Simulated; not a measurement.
# O_N in GaN (P6_3mc): charge-transition levels and formation energies

Aim: at which Fermi levels does O_N in GaN (P6_3mc) change its charge? The model is a cell of 72 host atoms with 1 N taken out and 1 O put in.

Main program and level: unnamed code; place-levels on r2SCAN runs: charge-transition levels and formation energies with image-charge correction and potential alignment at the atomic sites; PAW set soft_1.

**What experiment says.**

For GaN, wurtzite (bulk crystal), “Studying electronic properties in GaN without electrical contacts using γ-γ vs e−-γ Perturbed Angular Correlations” (2019, pmc:6823545) quotes earlier work: band gap (direct gap at Gamma, earlier experiment) 3.503 ± 0.005 eV [Cited literature value; temperature and sample not stated].

**1. Starting point**

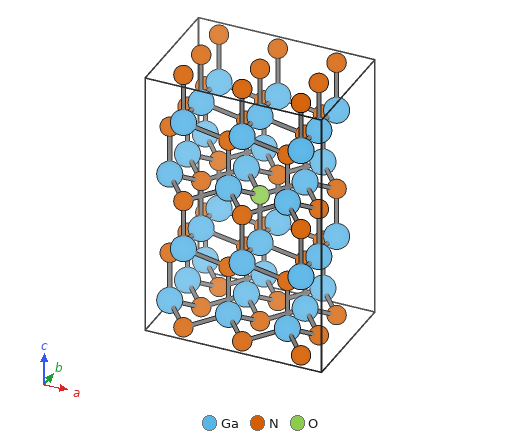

Start, viewed slightly off an axis; gallium blue, nitrogen orange, oxygen green. Some periodic images of atoms are drawn too.

The cell holds 72 atoms: 36 Ga, 35 N and 1 O. Cell: a = 9.550 Å, b = 9.550 Å, c = 10.368 Å, α = 90.0°, β = 90.0°, γ = 120.0°. It derives from GaN (space group P6_3mc). Nearest the centre at fractional (0.556, 0.444, 0.438): O35 at 0.00 Å, Ga26 at 1.95 Å, Ga58 at 1.95 Å, Ga34 at 1.95 Å, Ga33 at 1.95 Å, N28 at 3.18 Å, N32 at 3.18 Å, N60 at 3.18 Å.

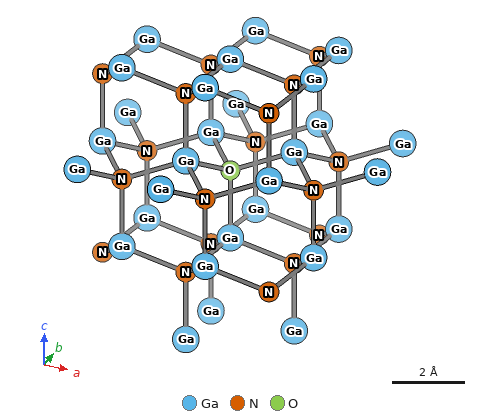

The atoms within 5 Å of the centre.

Coordinates:

```xyz
72
Lattice="9.5498 0.0000 0.0000 -4.7749 8.2704 0.0000 0.0000 0.0000 10.3677" Properties=species:S:1:pos:R:3 pbc="T T T"
Ga    1.5916    0.9189    2.5873
Ga    0.0000    1.8379    5.1792
N     1.5916    0.9189    4.5405
N     0.0000    1.8379    1.9486
Ga    1.5916    0.9189    7.7711
Ga    0.0000    1.8379   10.3630
N     1.5916    0.9189    9.7243
N     0.0000    1.8379    7.1324
Ga    0.0000    3.6757    2.5873
Ga   -1.5916    4.5947    5.1792
N     0.0000    3.6757    4.5405
N    -1.5916    4.5947    1.9486
Ga    0.0000    3.6757    7.7711
Ga   -1.5916    4.5947   10.3630
N     0.0000    3.6757    9.7243
N    -1.5916    4.5947    7.1324
Ga   -1.5916    6.4325    2.5873
Ga   -3.1833    7.3515    5.1792
N    -1.5916    6.4325    4.5405
N    -3.1833    7.3515    1.9486
Ga   -1.5916    6.4325    7.7711
Ga   -3.1833    7.3515   10.3630
N    -1.5916    6.4325    9.7243
N    -3.1833    7.3515    7.1324
Ga    4.7749    0.9189    2.5873
Ga    3.1833    1.8379    5.1792
N     4.7749    0.9189    4.5405
N     3.1833    1.8379    1.9486
Ga    4.7749    0.9189    7.7711
Ga    3.1833    1.8379   10.3630
N     4.7749    0.9189    9.7243
N     3.1833    1.8379    7.1324
Ga    3.1833    3.6757    2.5873
Ga    1.5916    4.5947    5.1792
O     3.1833    3.6757    4.5405
N     1.5916    4.5947    1.9486
Ga    3.1833    3.6757    7.7711
Ga    1.5916    4.5947   10.3630
N     3.1833    3.6757    9.7243
N     1.5916    4.5947    7.1324
Ga    1.5916    6.4325    2.5873
Ga    0.0000    7.3515    5.1792
N     1.5916    6.4325    4.5405
N     0.0000    7.3515    1.9486
Ga    1.5916    6.4325    7.7711
Ga    0.0000    7.3515   10.3630
N     1.5916    6.4325    9.7243
N     0.0000    7.3515    7.1324
Ga    7.9582    0.9189    2.5873
Ga    6.3665    1.8379    5.1792
N     7.9582    0.9189    4.5405
N     6.3665    1.8379    1.9486
Ga    7.9582    0.9189    7.7711
Ga    6.3665    1.8379   10.3630
N     7.9582    0.9189    9.7243
N     6.3665    1.8379    7.1324
Ga    6.3665    3.6757    2.5873
Ga    4.7749    4.5947    5.1792
N     6.3665    3.6757    4.5405
N     4.7749    4.5947    1.9486
Ga    6.3665    3.6757    7.7711
Ga    4.7749    4.5947   10.3630
N     6.3665    3.6757    9.7243
N     4.7749    4.5947    7.1324
Ga    4.7749    6.4325    2.5873
Ga    3.1833    7.3515    5.1792
N     4.7749    6.4325    4.5405
N     3.1833    7.3515    1.9486
Ga    4.7749    6.4325    7.7711
Ga    3.1833    7.3515   10.3630
N     4.7749    6.4325    9.7243
N     3.1833    7.3515    7.1324
```

The host's dielectric constants go in as inputs: (5.83, 5.83, 6.02) for the electrons alone, (10.10, 10.10, 11.19) with the ions, computed on the host (DFPT, PBEsol, on the r2SCAN cell), and a cell off the functional's own equilibrium shifts the ionic part.

The cell's shortest repeat is 9.5 Å.

**2. What was run first**

A transition level is the Fermi level at which two charge states cost the same, so each charge needs its own total energy, at its own relaxed structure.

Each atom starts 0.05 Å or so off its site in a random direction: a symmetric start keeps its symmetry, and would miss off-centre moves and Jahn–Teller distortions. Forces are taken at one point at (¼, ¼, ¼). The cell holds 1 electron more than the neutral one, with a uniform background that keeps it neutral on the whole.

The sampling was tested on the host first: at the k-points planned (1x1x1 shifted 0.25 0.25 0.25) its energy lies -0.023 eV an atom from the dense-mesh value, a large miss, so this sampling is coarse for the host.

One of the inputs; charge, spin and start change from state to state.

qm1.relax/input.yaml

```yaml
crystal:
  lattice:
    - [9.54981763, 0.0, 0.0]
    - [-4.77490882, 8.27038467, 0.0]
    - [0.0, 0.0, 10.36766323]
  atoms:
    - { symbol: Ga, position: [0.22222222, 0.11111111, 0.24955312] }
    - { symbol: Ga, position: [0.11111111, 0.22222222, 0.49955312] }
    - { symbol: "N", position: [0.22222222, 0.11111111, 0.43794688] }
    - { symbol: "N", position: [0.11111111, 0.22222222, 0.18794688] }
    - { symbol: Ga, position: [0.22222222, 0.11111111, 0.74955312] }
    - { symbol: Ga, position: [0.11111111, 0.22222222, 0.99955312] }
    - { symbol: "N", position: [0.22222222, 0.11111111, 0.93794688] }
    - { symbol: "N", position: [0.11111111, 0.22222222, 0.68794688] }
    - { symbol: Ga, position: [0.22222222, 0.44444444, 0.24955312] }
    - { symbol: Ga, position: [0.11111111, 0.55555556, 0.49955312] }
    - { symbol: "N", position: [0.22222222, 0.44444444, 0.43794688] }
    - { symbol: "N", position: [0.11111111, 0.55555556, 0.18794688] }
    - { symbol: Ga, position: [0.22222222, 0.44444444, 0.74955312] }
    - { symbol: Ga, position: [0.11111111, 0.55555556, 0.99955312] }
    - { symbol: "N", position: [0.22222222, 0.44444444, 0.93794688] }
    - { symbol: "N", position: [0.11111111, 0.55555556, 0.68794688] }
    - { symbol: Ga, position: [0.22222222, 0.77777778, 0.24955312] }
    - { symbol: Ga, position: [0.11111111, 0.88888889, 0.49955312] }
    - { symbol: "N", position: [0.22222222, 0.77777778, 0.43794688] }
    - { symbol: "N", position: [0.11111111, 0.88888889, 0.18794688] }
    - { symbol: Ga, position: [0.22222222, 0.77777778, 0.74955312] }
    - { symbol: Ga, position: [0.11111111, 0.88888889, 0.99955312] }
    - { symbol: "N", position: [0.22222222, 0.77777778, 0.93794688] }
    - { symbol: "N", position: [0.11111111, 0.88888889, 0.68794688] }
    - { symbol: Ga, position: [0.55555556, 0.11111111, 0.24955312] }
    - { symbol: Ga, position: [0.44444444, 0.22222222, 0.49955312] }
    - { symbol: "N", position: [0.55555556, 0.11111111, 0.43794688] }
    - { symbol: "N", position: [0.44444444, 0.22222222, 0.18794688] }
    - { symbol: Ga, position: [0.55555556, 0.11111111, 0.74955312] }
    - { symbol: Ga, position: [0.44444444, 0.22222222, 0.99955312] }
    - { symbol: "N", position: [0.55555556, 0.11111111, 0.93794688] }
    - { symbol: "N", position: [0.44444444, 0.22222222, 0.68794688] }
    - { symbol: Ga, position: [0.55555556, 0.44444444, 0.24955312] }
    - { symbol: Ga, position: [0.44444444, 0.55555556, 0.49955312] }
    - { symbol: O, position: [0.55555556, 0.44444444, 0.43794688] }
    - { symbol: "N", position: [0.44444444, 0.55555556, 0.18794688] }
    - { symbol: Ga, position: [0.55555556, 0.44444444, 0.74955312] }
    - { symbol: Ga, position: [0.44444444, 0.55555556, 0.99955312] }
    - { symbol: "N", position: [0.55555556, 0.44444444, 0.93794688] }
    - { symbol: "N", position: [0.44444444, 0.55555556, 0.68794688] }
    - { symbol: Ga, position: [0.55555556, 0.77777778, 0.24955312] }
    - { symbol: Ga, position: [0.44444444, 0.88888889, 0.49955312] }
    - { symbol: "N", position: [0.55555556, 0.77777778, 0.43794688] }
    - { symbol: "N", position: [0.44444444, 0.88888889, 0.18794688] }
    - { symbol: Ga, position: [0.55555556, 0.77777778, 0.74955312] }
    - { symbol: Ga, position: [0.44444444, 0.88888889, 0.99955312] }
    - { symbol: "N", position: [0.55555556, 0.77777778, 0.93794688] }
    - { symbol: "N", position: [0.44444444, 0.88888889, 0.68794688] }
    - { symbol: Ga, position: [0.88888889, 0.11111111, 0.24955312] }
    - { symbol: Ga, position: [0.77777778, 0.22222222, 0.49955312] }
    - { symbol: "N", position: [0.88888889, 0.11111111, 0.43794688] }
    - { symbol: "N", position: [0.77777778, 0.22222222, 0.18794688] }
    - { symbol: Ga, position: [0.88888889, 0.11111111, 0.74955312] }
    - { symbol: Ga, position: [0.77777778, 0.22222222, 0.99955312] }
    - { symbol: "N", position: [0.88888889, 0.11111111, 0.93794688] }
    - { symbol: "N", position: [0.77777778, 0.22222222, 0.68794688] }
    - { symbol: Ga, position: [0.88888889, 0.44444444, 0.24955312] }
    - { symbol: Ga, position: [0.77777778, 0.55555556, 0.49955312] }
    - { symbol: "N", position: [0.88888889, 0.44444444, 0.43794688] }
    - { symbol: "N", position: [0.77777778, 0.55555556, 0.18794688] }
    - { symbol: Ga, position: [0.88888889, 0.44444444, 0.74955312] }
    - { symbol: Ga, position: [0.77777778, 0.55555556, 0.99955312] }
    - { symbol: "N", position: [0.88888889, 0.44444444, 0.93794688] }
    - { symbol: "N", position: [0.77777778, 0.55555556, 0.68794688] }
    - { symbol: Ga, position: [0.88888889, 0.77777778, 0.24955312] }
    - { symbol: Ga, position: [0.77777778, 0.88888889, 0.49955312] }
    - { symbol: "N", position: [0.88888889, 0.77777778, 0.43794688] }
    - { symbol: "N", position: [0.77777778, 0.88888889, 0.18794688] }
    - { symbol: Ga, position: [0.88888889, 0.77777778, 0.74955312] }
    - { symbol: Ga, position: [0.77777778, 0.88888889, 0.99955312] }
    - { symbol: "N", position: [0.88888889, 0.77777778, 0.93794688] }
    - { symbol: "N", position: [0.77777778, 0.88888889, 0.68794688] }
  host:
    repeats: [3, 3, 2]
    atoms:
      - { symbol: Ga, position: [0.66666667, 0.33333333, 0.49910624] }
      - { symbol: Ga, position: [0.33333333, 0.66666667, 0.99910624] }
      - { symbol: "N", position: [0.66666667, 0.33333333, 0.87589376] }
      - { symbol: "N", position: [0.33333333, 0.66666667, 0.37589376] }
total_charge: -1
basis:
  ecutwfc: 500
  xc_grid: 2
hamiltonian:
  xc: r2scan
  pseudopotentials: { kind: paw, paw: { folder: soft_1 } }
kpoints:
  mp_grid: { grid: [1, 1, 1], shift: [0.25, 0.25, 0.25] }
scf:
  occupations: { method: fixed }
  max_iter: 100
output:
  forces: true
  charged_corrections:
    epsilon: [5.83, 5.83, 6.02]
    static_epsilon: [10.1, 10.1, 11.19]
    defect_position: [0.555556, 0.444444, 0.437947]
relax:
  f_tol: 0.02
  max_steps: 80
  random_displacement: { amplitude: 0.05, seed: 7319 }
checkpoint:
  write: "../qm1.relax.run"
  compress: false
  write_wavefunctions: true
  write_every: 100000
```

Run with:

```sh
dft run input.yaml --threads 8 --pin off --max-ram 15073MiB --backend cpu --events-out ev --progress --plain --runs-dir out
```

Defect states can disperse in a cell of this size, so the energy is taken again at a 2×2×2 shifted mesh, on the relaxed structure.

The run of this state that the levels use, under r2SCAN:

qm1.point/input.yaml

```yaml
crystal:
  checkpoint: "../qm1.relax.run"
  host: checkpoint
total_charge: -1
basis:
  ecutwfc: 500
  xc_grid: 2
hamiltonian:
  xc: r2scan
  pseudopotentials: { kind: paw, paw: { folder: soft_1 } }
kpoints:
  mp_grid: { grid: [2, 2, 2], shift: [0.5, 0.5, 0.5] }
scf:
  occupations: { method: fermi_dirac, width: 0.01 }
  max_iter: 100
output:
  forces: true
  eigenvalues: true
  charged_corrections:
    epsilon: [5.83, 5.83, 6.02]
    static_epsilon: [10.1, 10.1, 11.19]
    defect_position: [0.555556, 0.444444, 0.437947]
  eigenstates: { localisation: true }
  populations: true
  band_densities: [{ bands: [v1, v1] }, { bands: [c1, c1] }]
  write_density: true
  write_potential: true
  volumetric_format: npy
checkpoint:
  read: "../qm1.relax.run"
  write: "../qm1.point.run"
  compress: false
  write_wavefunctions: false
  write_every: 100000
```

Relaxations under r2SCAN at one point at (¼, ¼, ¼); times on 8 threads of Arm Neoverse V1, shared host:

```csv
charge,moment (μB),occupations,outcome,steps,largest displacement against the far atoms (Å),time
−1,0,fixed,converged,7,0.08,2.1 min
0,1,fixed,converged,5,0.08,4 min
+1,0,fixed,converged,4,0.09,93 s
−1,2,fixed,converged,6,0.09,4.6 min
```

Single points under r2SCAN at a 2×2×2 shifted mesh; times on 8 threads of Arm Neoverse V1, shared host:

```csv
charge,moment (μB),occupations,outcome,time
−1,0,fermi-dirac,converged,1.9 min
0,1,fermi-dirac,converged,4 min
+1,0,fermi-dirac,converged,1.9 min
−1,2,fermi-dirac,converged,4.3 min
```

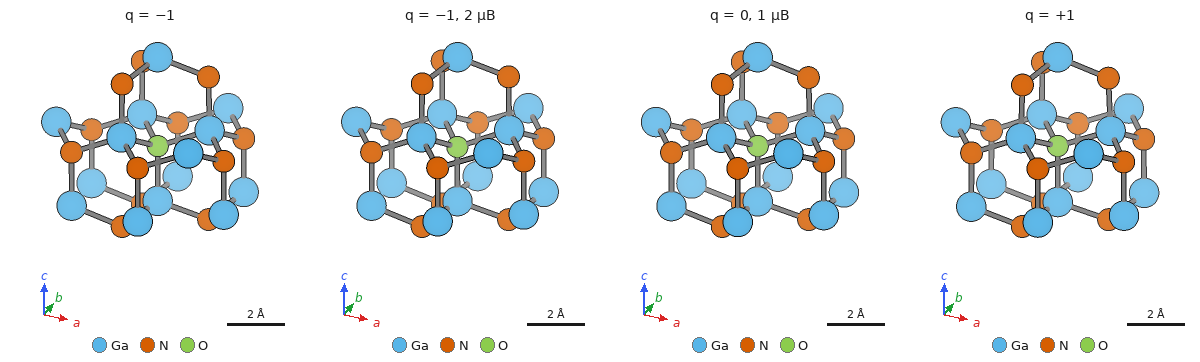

The structures near the centre after relaxation with r2SCAN, by charge.

Distances (Å) from O35 to the nearest atoms after relaxation with r2SCAN:

```csv
charge,moment (μB),1.,2.,3.,4.,5.,6.
−1,0,Ga 2.00,Ga 2.00,Ga 2.01,Ga 2.01,N 3.17,N 3.17
−1,2,Ga 1.99,Ga 1.99,Ga 2.01,Ga 2.02,N 3.14,N 3.16
0,1,Ga 2.01,Ga 2.01,Ga 2.02,Ga 2.02,N 3.17,N 3.17
+1,0,Ga 2.02,Ga 2.02,Ga 2.03,Ga 2.04,N 3.16,N 3.16
```

(Part 1 of 2 ends here.)

[Logs are printed without paths, hosts, clocks, repeated set-up lines and the standing remarks that a program may print on its own settings, such as how far it seeks lower states.]

[Hosts, paths, dates, database ids (printed as entryN), source tags and the programs' standing remarks are cut or masked in the printed files.]

[Where a table of states has a column of steps, it counts the stored structures, which are thinned; the runs took as many ionic steps or more.]

[A defect's name tells the site on which it was built; relaxed atoms can leave that site.]

[For some hosts the program warned that the k-mesh of the response run may be too coarse for force constants and the static dielectric constant; such warnings are not shown here.]
